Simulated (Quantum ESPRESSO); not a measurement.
# Neighbours in RhTe, shell by shell

RhTe in the hexagonal space group P6₃/mmc; a = 4.084 Å and c = 5.700 Å. The picture shows the structure after relaxing cell and atoms with PBE in Quantum ESPRESSO.

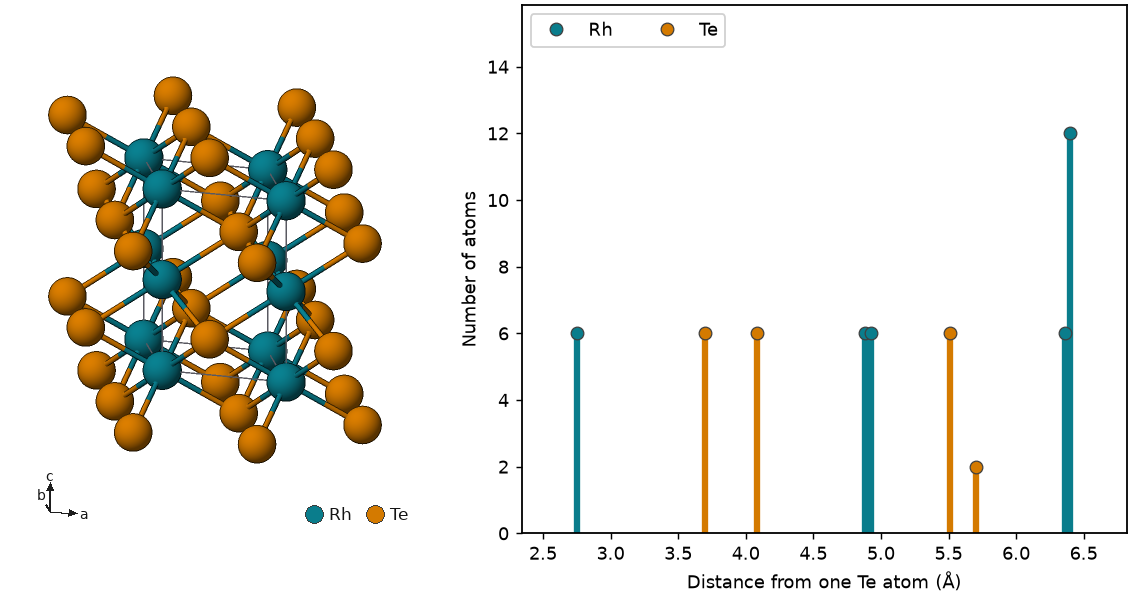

Counting outward from one Te, the atoms come in shells: 6 Rh at 2.76 Å, 6 Te at 3.70 Å, 6 Te at 4.08 Å and 6 Rh at 4.88 Å. These are the distances at which a pair distribution function of the crystal peaks. The nearest other Te atoms lie 3.70 Å away, 1.34 times as far as the first shell.

| distance (Å) | element | atoms |
| --- | --- | --- |
| 2.755 | Rh | 6 |
| 3.699 | Te | 6 |
| 4.084 | Te | 6 |
| 4.882 | Rh | 6 |
| 4.926 | Rh | 6 |
| 5.510 | Te | 6 |
| 5.700 | Te | 2 |
| 6.365 | Rh | 6 |
| 6.399 | Rh | 12 |

Run time: 67 s on 8 MPI ranks of Arm Neoverse V2, shared host (Quantum ESPRESSO's pw.x, cell relaxation, PBE, TeRh, 4 atoms, k-mesh 9×9×6, cutoff 612.3 eV).

[This study's Quantum ESPRESSO runs used version 7.5.]
